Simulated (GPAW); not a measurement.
**Bands by layer and vacuum level of the (211) face of bcc K (8-atom slab)**

Aim: the bands that angle-resolved photoemission would see on the (211) face of bcc K (8-atom slab), and the vacuum level.

Method: DFT, PBEsol, PAW datasets of GPAW, plane waves, scalar-relativistic, in GPAW 26.7.0.

### 1. The starting structure

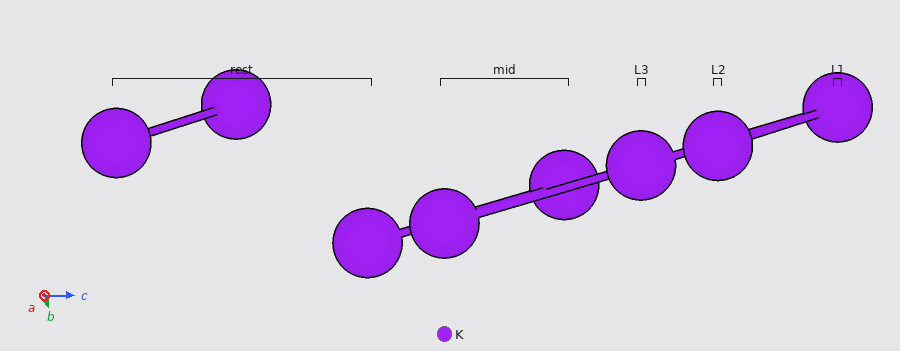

Start, viewed from the side, with the c axis across the page; potassium purple.

The cell holds 8 atoms: 8 K. Cell: a = 8.665 Å, b = 11.683 Å, c = 27.932 Å, α = 90.0°, β = 90.0°, γ = 160.7°. It derives from K. How the cell was made: stoichiometric; both faces alike. Regions: L1, 1 atom (1 K); L2, 1 atom (1 K); L3, 1 atom (1 K); mid, 2 atoms (2 K); rest, 3 atoms (3 K). Vacuum lies along c.

Structure file:

```xyz
8
Lattice="8.6647 0.0000 0.0000 -11.0278 3.8589 0.0000 0.0000 0.0000 27.9317" Properties=species:S:1:pos:R:3
K    -0.1969    0.3216   21.4317
K     3.7416    0.9647   19.2986
K    -0.9846    1.6079   17.1655
K    -5.7108    2.2510   15.0324
K    -1.7723    2.8942   12.8993
K    -6.4985    3.5373   10.7662
K    -0.1969    0.3216    8.6331
K     3.7416    0.9647    6.5000
```

### 2. Relaxation

The cut or typed positions aren't at rest, and spectra shift with geometry, so the relaxation comes first. 2 atoms are held to stand for the bulk.

File run.py:

```python
import json
import numpy as np
from ase import Atoms
from ase.parallel import paropen
from gpaw import GPAW, PW, FermiDirac, Mixer, MixerDif, setup_paths
from ase.constraints import FixAtoms
from ase.optimize import BFGS

setup_paths.insert(0, '.')
atoms = Atoms(['K', 'K', 'K', 'K', 'K', 'K', 'K', 'K'],
              cell=[[8.664682, 0.0, 0.0], [-11.027777, 3.858918, 0.0], [0.0, 0.0, 27.931681]],
              scaled_positions=[[0.083333, 0.083333, 0.767289], [0.75, 0.25, 0.690921], [0.416667, 0.416667, 0.614553], [0.083333, 0.583333, 0.538184], [0.75, 0.75, 0.461816], [0.416667, 0.916667, 0.385447], [0.083333, 0.083333, 0.309079], [0.75, 0.25, 0.232711]],
              pbc=(True, True, True))
params = dict(mode=PW(420),
              xc='PBEsol',
              kpts={'size': (10, 10, 1), 'gamma': True},
              occupations=FermiDirac(0.05),
              nbands=-8,
              maxiter=200,
              txt='gs.txt',
              mixer=Mixer(0.05, 8, 80))
atoms.set_constraint(FixAtoms([3, 4]))
atoms.calc = calc = GPAW(**params)
opt = BFGS(atoms, trajectory='relax.traj', logfile='relax.log')
done = opt.run(fmax=0.03, steps=45)
atoms.get_potential_energy()
ef = calc.get_fermi_level()
nk, ns = len(calc.get_ibz_k_points()), calc.get_number_of_spins()
out = dict(free=atoms.get_potential_energy(force_consistent=True), ef=ef, nel=calc.get_number_of_electrons(), cell=atoms.cell[:], frac=atoms.get_scaled_positions(wrap=False),
           eig=[[calc.get_eigenvalues(k, s) for k in range(nk)] for s in range(ns)], forces=atoms.get_forces(apply_constraint=False), done=bool(done))
out['v'] = calc.get_electrostatic_potential().mean(axis=(0, 1))
with paropen('out.json', 'w') as f:
    json.dump(out, f, default=lambda a: a.tolist())
```

Run with:

```sh
$ gpaw-setup -f PBEsol K > setup.log
$ OMP_NUM_THREADS=1 mpirun -n 4 gpaw python run.py > run.log
```

Output:

```text
__  _  _
 | _ |_)|_||  |
 |__||  | ||/\| - 26.7.0

units:  Angstrom and eV
cores:  4
OpenMP: True

Versions:

Paths:

Git-hashes:

OMP_NUM_THREADS: 1

Environment variables:
  GPAW_CPUPY:          False
  GPAW_DEBUG:          False
  GPAW_MPI_BACKEND:    cgpaw
  GPAW_MPI_OPTIONS:    None
  GPAW_NO_C_EXTENSION: False
  GPAW_NO_GPU_MPI:     False
  GPAW_TRACE:          False
  GPAW_USE_GPUS:       False

Input parameters:
  mode=PW(ecut=420.0),
  kpts=MonkhorstPack(size=(10, 10, 1), gamma=True),
  maxiter=200,
  mixer=Pulay(name='pulay', nmaxold=8, beta=0.05, weight=80, sigma=0.015, g_ss=None),
  nbands=-8,
  occupations=Occupations(name='fermi-dirac', width=0.05, fixmagmom=False),
  xc=XC(name='PBEsol')

Diagonalizing LCAO Hamiltonian
Converting LCAO to pw mode

                       K

                                 K

                     K

          K

                    K

         K

                       K

                                 K

Atoms  # Å, Bohr magnetons
|   | symbol |         x |        y |         z |    initial magnetic moments |
|---|--------|-----------|----------|-----------|-----------------------------|
| 0 |      K | -0.196924 | 0.321575 | 21.431672 | ( 0.0000,  0.0000,  0.0000) |
| 1 |      K |  3.741567 | 0.964730 | 19.298585 | ( 0.0000,  0.0000,  0.0000) |
| 2 |      K | -0.984624 | 1.607884 | 17.165498 | ( 0.0000,  0.0000,  0.0000) |
| 3 |      K | -5.710812 | 2.251034 | 15.032384 | ( 0.0000,  0.0000,  0.0000) |
| 4 |      K | -1.772321 | 2.894189 | 12.899297 | ( 0.0000,  0.0000,  0.0000) |
| 5 |      K | -6.498512 | 3.537343 | 10.766183 | ( 0.0000,  0.0000,  0.0000) |
| 6 |      K | -0.196924 | 0.321575 |  8.633096 | ( 0.0000,  0.0000,  0.0000) |
| 7 |      K |  3.741567 | 0.964730 |  6.500009 | ( 0.0000,  0.0000,  0.0000) |

Unit cell  # Å
| periodic |          x |        y |         z |   lengths |     angles |
|----------|------------|----------|-----------|-----------|------------|
|      yes |   8.664682 | 0.000000 |  0.000000 |  8.664682 |  90.000000 |
|      yes | -11.027777 | 3.858918 |  0.000000 | 11.683455 |  90.000000 |
|      yes |   0.000000 | 0.000000 | 27.931681 | 27.931681 | 160.713675 |

Number of symmetries: 1
Symmetry operations  # r_c * U_cc + t_c -> r_c
|   | kind |            matrix            |
|---|------|------------------------------|
| 0 |  E   |  1, 0, 0,  0, 1, 0,  0, 0, 1 |

BZ-sampling:
  Number of BZ points: 100
  Number of IBZ points: 52

  Monkhorst-Pack size: [10, 10, 1]
  Monkhorst-Pack shift: [0.05, 0.05, 0.0]

K-points  # in reciprocal-cell coordinates
|     |                                coordinates |     weight |
|-----|--------------------------------------------|------------|
|   0 | (  0.00000000,   0.00000000,   0.00000000) | 0.01000000 |
|   1 | (  0.00000000,   0.10000000,   0.00000000) | 0.02000000 |
|   2 | (  0.00000000,   0.20000000,   0.00000000) | 0.02000000 |
|   3 | (  0.00000000,   0.30000000,   0.00000000) | 0.02000000 |
|   4 | (  0.00000000,   0.40000000,   0.00000000) | 0.02000000 |
|   5 | (  0.00000000,   0.50000000,   0.00000000) | 0.01000000 |
|   6 | (  0.10000000,  -0.40000000,   0.00000000) | 0.02000000 |
|   7 | (  0.10000000,  -0.30000000,   0.00000000) | 0.02000000 |
|   8 | (  0.10000000,  -0.20000000,   0.00000000) | 0.02000000 |
|   9 | (  0.10000000,  -0.10000000,   0.00000000) | 0.02000000 |
| ... |                                            |            |
|  51 | (  0.50000000,   0.50000000,   0.00000000) | 0.01000000 |

Plane wave coefficients: 18359
Cutoff: 420.0 eV

Spin-components: 1 (collinear spins)
Bands:           44
Projectors:      40
Spin-degeneracy: 2
Datatype:        complex128

  Storage: CPU
  Wave functions: 672_086_272 bytes (168_021_568 per core)
  Projectors: 336_043_136 bytes (84_010_784 per core)

Parallelization:
  kpt:    4
  domain: 1
  band:   1

Density:
  Valence electrons: 72.0
  Components: 1
  Grid points: [ 42  56 135]
  Charge: 0.0  # |e|

Potential:
  Grid points: [ 42  56 135]

species:
  K:
    name:    Potassium
    Z:       19.0
    valence: 9
    core:    10
    charge:  0.0  # [|e|]
    compensation charges:
      type: gauss
      rc: 0.35  # [Å]
      lmax: 2
    cutoffs:
      filter: 1.91  # [Å]
      core: 1.27  # [Å]
    projectors
    | kind |    occ | energy [eV] | rcut [Å] |
    |------|--------|-------------|----------|
    |   3s |  2.000 |     -35.262 |    1.122 |
    |   4s |  1.000 |      -2.301 |    1.122 |
    |   3p |  6.000 |     -18.797 |    1.106 |
    |    p |        |       8.414 |    1.106 |
    |    d |        |       0.000 |    0.937 |

    Using partial waves for K as LCAO basis

Reference energy: -130883.404471  # eV

eigensolver:
  PPCG
  Converge bands: occupied
  niter=2

density mixing:
  Pulay-Mixer
  Linear mixing parameters: 0.05
  Old densities: 8
  Fourier metric: weight=80, sigma=0.015

occupation numbers:
  Fermi-Dirac:
    width: 0.0500  # eV

poisson solver:
  ecut: 3360.0  # eV

xc functional:
  name: PBEsol with 2 nearest neighbor stencil

Initialization done in: 8.789 s

convergence criteria:
- Maximum [total energy] change in last 3 cyles: 0.0005 eV / valence electron
- Maximum integral of absolute [dens]ity change: 0.0001 electrons / valence electron
- Maximum integral of absolute [eigenst]ate change: 4e-08 eV^2 / valence electron
maximum number of iterations: 200

SCF iterations
|iter     |     time |      energy | eigst |  dens |
|---------|----------|-------------|-------|-------|
|iter:   1|       0s |  -11.482415 | -0.14 |       |
|iter:   2|      18s |  -11.214959 | -1.85 | -1.23 |
|iter:   3|      36s |  -10.160289 | -1.69 | -1.27 |
|iter:   4|      54s |   -9.625893 | -1.54 | -1.47 |
|iter:   5|      72s |   -9.612584 | -3.43 | -1.68 |
|iter:   6|      90s |   -9.657774 | -2.53 | -1.71 |
|iter:   7|     109s |   -9.643836 | -3.72 | -1.91 |
|iter:   8|     127s |   -9.632575c| -3.96 | -2.05 |
|iter:   9|     145s |   -9.631312c| -4.51 | -2.56 |
|iter:  10|     163s |   -9.631032c| -5.21 | -3.00 |
|iter:  11|     181s |   -9.631151c| -5.27 | -3.13 |
|iter:  12|     199s |   -9.631146c| -6.58 | -3.47 |
|iter:  13|     216s |   -9.631164c| -7.28 | -3.54 |
|iter:  14|     234s |   -9.631192c| -6.73 | -3.69 |
|iter:  15|     251s |   -9.631192c| -7.79c| -4.17c|

Converged in 15 steps
SCF loop duration: 267.641 s (17.843 s/step)
Energy contributions relative to reference atoms: (reference = -130883.404471)

Energy contributions:
  Kinetic:         -26.918730
  Coulomb:          31.286296
  Zero:             -5.208096
  External:          0.000000
[...]
|         37 |         0.392 |     0.000 |
|         38 |         0.557 |     0.000 |
|         39 |         0.583 |     0.000 |
|         40 |         0.717 |     0.000 |
|         41 |         0.756 |     0.000 |
|         42 |         1.127 |     0.000 |
[...]
No gap
No difference between direct/indirect transitions

Forces  # eV/Ang
|        x |        y |        z |
|----------|----------|----------|
| -0.01395 |  0.02262 | -0.04276 |  # K    0
|  0.01499 | -0.02448 |  0.01345 |  # K    1
| -0.00081 |  0.00149 |  0.01156 |  # K    2
| -0.00002 | -0.00015 |  0.00474 |  # K    3
| -0.00010 |  0.00017 | -0.00451 |  # K    4
|  0.00103 | -0.00153 | -0.01146 |  # K    5
| -0.01510 |  0.02450 | -0.01369 |  # K    6
|  0.01384 | -0.02262 |  0.04250 |  # K    7

Force computation time: 0.987  # s

                       K

                                 K

                     K

          K

                    K

         K

                       K

                                 K

Atoms  # Å, Bohr magnetons
|   | symbol |         x |        y |         z |    initial magnetic moments |
|---|--------|-----------|----------|-----------|-----------------------------|
| 0 |      K | -0.197123 | 0.321898 | 21.431061 | ( 0.0000,  0.0000,  0.0000) |
| 1 |      K |  3.741781 | 0.964380 | 19.298777 | ( 0.0000,  0.0000,  0.0000) |
| 2 |      K | -0.984635 | 1.607905 | 17.165663 | ( 0.0000,  0.0000,  0.0000) |
| 3 |      K | -5.710812 | 2.251034 | 15.032384 | ( 0.0000,  0.0000,  0.0000) |
| 4 |      K | -1.772321 | 2.894189 | 12.899297 | ( 0.0000,  0.0000,  0.0000) |
| 5 |      K | -6.498497 | 3.537321 | 10.766019 | ( 0.0000,  0.0000,  0.0000) |
| 6 |      K | -0.197140 | 0.321925 |  8.632900 | ( 0.0000,  0.0000,  0.0000) |
| 7 |      K |  3.741765 | 0.964406 |  6.500617 | ( 0.0000,  0.0000,  0.0000) |

Unit cell  # Å
| periodic |          x |        y |         z |   lengths |     angles |
|----------|------------|----------|-----------|-----------|------------|
|      yes |   8.664682 | 0.000000 |  0.000000 |  8.664682 |  90.000000 |
|      yes | -11.027777 | 3.858918 |  0.000000 | 11.683455 |  90.000000 |
|      yes |   0.000000 | 0.000000 | 27.931681 | 27.931681 | 160.713675 |

Initialization done in: 2.689 s

convergence criteria:
- Maximum [total energy] change in last 3 cyles: 0.0005 eV / valence electron
- Maximum integral of absolute [dens]ity change: 0.0001 electrons / valence electron
- Maximum integral of absolute [eigenst]ate change: 4e-08 eV^2 / valence electron
maximum number of iterations: 200

SCF iterations
|iter     |     time |      energy | eigst |  dens |
|---------|----------|-------------|-------|-------|
|iter:   1|     270s |   -9.631294c| -6.12 |       |
|iter:   2|     288s |   -9.631294c| -7.80c| -4.31c|

Converged in 2 steps
SCF loop duration: 33.128 s (16.564 s/step)
Energy contributions relative to reference atoms: (reference = -130883.404471)

Energy contributions:
  Kinetic:         -26.982000
  Coulomb:          31.338620
  Zero:             -5.198142
  External:          0.000000
  Xc:               -8.760478
  Entropy:          -0.058586
  Spinorbit:         0.000000
  ----------------------------
  Free energy:      -9.660587
  Extrapolated:     -9.631294

dipole moment: (-19.927589, -9.676977, -0.001039)  # |e|*Ang

Fermi level: -0.155
Eigenvalues  # (at kpt = [0.000, 0.000, 0.000])
| band index |      eig [eV] | occ [0-2] |
|------------|---------------|-----------|
[...]
|        ... |               |           |
[...]
No gap
No difference between direct/indirect transitions

Forces  # eV/Ang
|        x |        y |        z |
|----------|----------|----------|
| -0.01303 |  0.02112 | -0.03658 |  # K    0
|  0.01422 | -0.02323 |  0.01446 |  # K    1
| -0.00090 |  0.00162 |  0.00758 |  # K    2
| -0.00007 | -0.00005 | -0.00422 |  # K    3
| -0.00005 |  0.00007 |  0.00351 |  # K    4
|  0.00112 | -0.00165 | -0.00762 |  # K    5
| -0.01434 |  0.02323 | -0.01362 |  # K    6
|  0.01293 | -0.02111 |  0.03726 |  # K    7

Force computation time: 0.997  # s

                       K

                                 K

                     K

          K

                    K

         K

                       K

                                 K

Atoms  # Å, Bohr magnetons
|   | symbol |         x |        y |         z |    initial magnetic moments |
|---|--------|-----------|----------|-----------|-----------------------------|
| 0 |      K | -0.199049 | 0.325022 | 21.425629 | ( 0.0000,  0.0000,  0.0000) |
| 1 |      K |  3.743883 | 0.960948 | 19.300902 | ( 0.0000,  0.0000,  0.0000) |
| 2 |      K | -0.984767 | 1.608144 | 17.166806 | ( 0.0000,  0.0000,  0.0000) |
| 3 |      K | -5.710812 | 2.251034 | 15.032384 | ( 0.0000,  0.0000,  0.0000) |
| 4 |      K | -1.772321 | 2.894189 | 12.899297 | ( 0.0000,  0.0000,  0.0000) |
| 5 |      K | -6.498332 | 3.537078 | 10.764871 | ( 0.0000,  0.0000,  0.0000) |
| 6 |      K | -0.199258 | 0.325358 |  8.630892 | ( 0.0000,  0.0000,  0.0000) |
| 7 |      K |  3.743677 | 0.961285 |  6.506142 | ( 0.0000,  0.0000,  0.0000) |

Unit cell  # Å
| periodic |          x |        y |         z |   lengths |     angles |
|----------|------------|----------|-----------|-----------|------------|
|      yes |   8.664682 | 0.000000 |  0.000000 |  8.664682 |  90.000000 |
|      yes | -11.027777 | 3.858918 |  0.000000 | 11.683455 |  90.000000 |
|      yes |   0.000000 | 0.000000 | 27.931681 | 27.931681 | 160.713675 |

Initialization done in: 2.701 s

convergence criteria:
- Maximum [total energy] change in last 3 cyles: 0.0005 eV / valence electron
- Maximum integral of absolute [dens]ity change: 0.0001 electrons / valence electron
- Maximum integral of absolute [eigenst]ate change: 4e-08 eV^2 / valence electron
maximum number of iterations: 200

SCF iterations
|iter     |     time |      energy | eigst |  dens |
|---------|----------|-------------|-------|-------|
|iter:   1|     307s |   -9.632249c| -4.18 |       |
|iter:   2|     325s |   -9.632248c| -5.91 | -3.60 |
|iter:   3|     342s |   -9.632246c| -7.07 | -3.65 |
|iter:   4|     360s |   -9.632240c| -6.27 | -3.70 |
|iter:   5|     378s |   -9.632241c| -7.50c| -3.87 |
|iter:   6|     395s |   -9.632241c| -6.47 | -3.94 |
|iter:   7|     404s |   -9.632240c| -7.65c| -4.27c|

Converged in 7 steps
SCF loop duration: 112.072 s (16.010 s/step)
Energy contributions relative to reference atoms: (reference = -130883.404471)

Energy contributions:
  Kinetic:         -26.928707
  Coulomb:          31.292952
  Zero:             -5.197803
  External:          0.000000
  Xc:               -8.769420
  Entropy:          -0.058522
  Spinorbit:         0.000000
  ----------------------------
  Free energy:      -9.661501
  Extrapolated:     -9.632240

dipole moment: (-20.056617, -9.592774, -0.001538)  # |e|*Ang

Fermi level: -0.155
Eigenvalues  # (at kpt = [0.000, 0.000, 0.000])
| band index |      eig [eV] | occ [0-2] |
|------------|---------------|-----------|
[...]
|        ... |               |           |
[...]
|         36 |        -0.140 |     0.844 |
|         37 |         0.392 |     0.000 |
|         38 |         0.559 |     0.000 |
|         39 |         0.583 |     0.000 |
|         40 |         0.716 |     0.000 |
|         41 |         0.754 |     0.000 |
|         42 |         1.130 |     0.000 |
|         43 |         1.211 |     0.000 |

No gap
No difference between direct/indirect transitions

Forces  # eV/Ang
|        x |        y |        z |
|----------|----------|----------|
| -0.00820 |  0.01331 | -0.02243 |  # K    0
|  0.00858 | -0.01404 |  0.00583 |  # K    1
| -0.00063 |  0.00111 |  0.00393 |  # K    2
|  0.00002 | -0.00019 |  0.00052 |  # K    3
| -0.00012 |  0.00020 |  0.00029 |  # K    4
|  0.00074 | -0.00114 | -0.00415 |  # K    5
| -0.00866 |  0.01407 | -0.00713 |  # K    6
|  0.00814 | -0.01331 |  0.02171 |  # K    7

Force computation time: 0.975  # s
```

It took 7.2 min on 4 MPI ranks of Intel Xeon 6975P-C (Granite Rapids), shared host; 29 min of CPU time.

Step by step:

```
step  energy less that of the first step (eV)  largest force (eV/Å)
   1                                   0.0000                0.0503
   2                                  -0.0001                0.0447
   3                                  -0.0010                0.0273
```

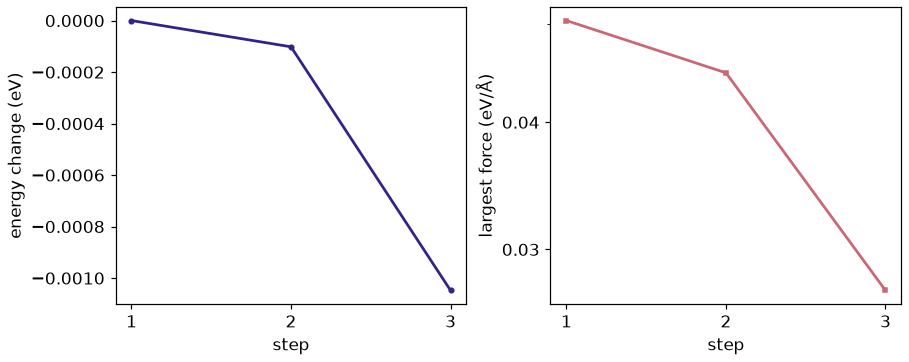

Energy and largest force along the relaxation.

Final coordinates:

```xyz
8
Lattice="8.6647 0.0000 0.0000 -11.0278 3.8589 0.0000 0.0000 0.0000 27.9317" Properties=species:S:1:pos:R:3
K    -0.1990    0.3250   21.4256
K     3.7439    0.9609   19.3009
K    -0.9848    1.6081   17.1668
K    -5.7108    2.2510   15.0324
K    -1.7723    2.8942   12.8993
K    -6.4983    3.5371   10.7649
K    -0.1993    0.3254    8.6309
K     3.7437    0.9613    6.5061
```

Numbers from this step:

```yaml
free_energy: -9.662 eV
fermi_energy: -0.1553 eV
work_function_upper_face: 2.231 eV
work_function_lower_face: 2.231 eV
```

From the first step to the last the energy fell by 0.001 eV, and the largest move was 0.007 Å (K8 and 1 other atom alike).

[end of part 1 of 3]

[Logs are printed without paths, hosts, clocks, repeated set-up lines and the standing remarks that a program may print on its own settings, such as how far it seeks lower states.]

[Hosts, paths, dates, database ids (printed as entryN), source tags and the programs' standing remarks are cut or masked in the printed files.]

[Maps of the electrostatic potential energy from the unnamed code leave out the sawtooth potential of an applied field or a dipole correction, so their vacuum need not be flat; work functions include it.]
